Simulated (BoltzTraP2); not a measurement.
# InSe: Seebeck coefficient across the gap

InSe, monoclinic, space group C2/m (No. 12), with a = 11.749 Å, b = 4.111 Å, c = 4.564 Å and β = 110.6°. Bands from the unnamed code with r²SCAN, interpolated and summed by BoltzTraP2 with a constant relaxation time.

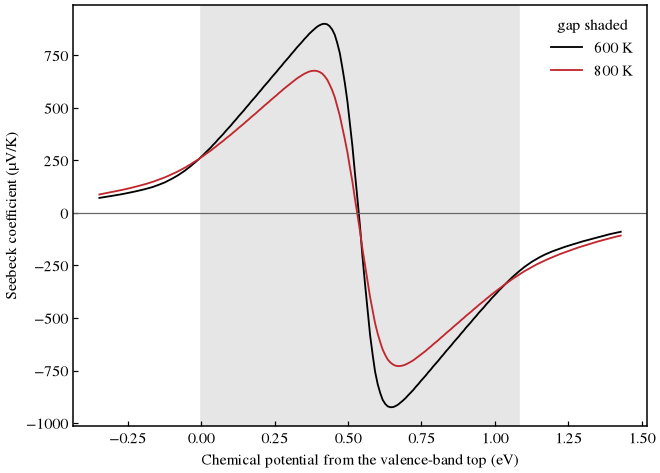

At 600 K S reaches 900 µV/K on the hole side of the gap and −925 µV/K on the electron side. It passes through zero at 0.54 eV, where the parts of holes and electrons cancel, close to the middle of the gap. The rule of Goldsmid and Sharp, E_g ≈ 2e|S|T at the largest |S|, gives 1.11 eV; the gap of these bands is 1.08 eV. r²SCAN tends to make gaps too small, and the peaks with them. The bands have no spin–orbit coupling, which in a crystal with In shifts and splits the band edges somewhat.

Unless a measurement is named, the values are calculated.

Measured cost of this study's runs, whether or not they are used above (r2SCAN, InSe, 4 atoms), all on 2 threads of Intel Xeon Platinum 8488C (Sapphire Rapids), shared host:

| program | run | k-mesh | cutoff | dense mesh | wall time |
| --- | --- | --- | --- | --- | --- |
| unnamed code | SCF | 8×8×6 | 500 eV | – | 16 s |
| unnamed code | SCF, dense-mesh levels and bands, from a saved state | 8×8×6 | 500 eV | 10×10×10 | 36 s |
| BoltzTraP2 | BoltzTraP2 interpolation and integration | – | – | 10×10×10 | 5 s |
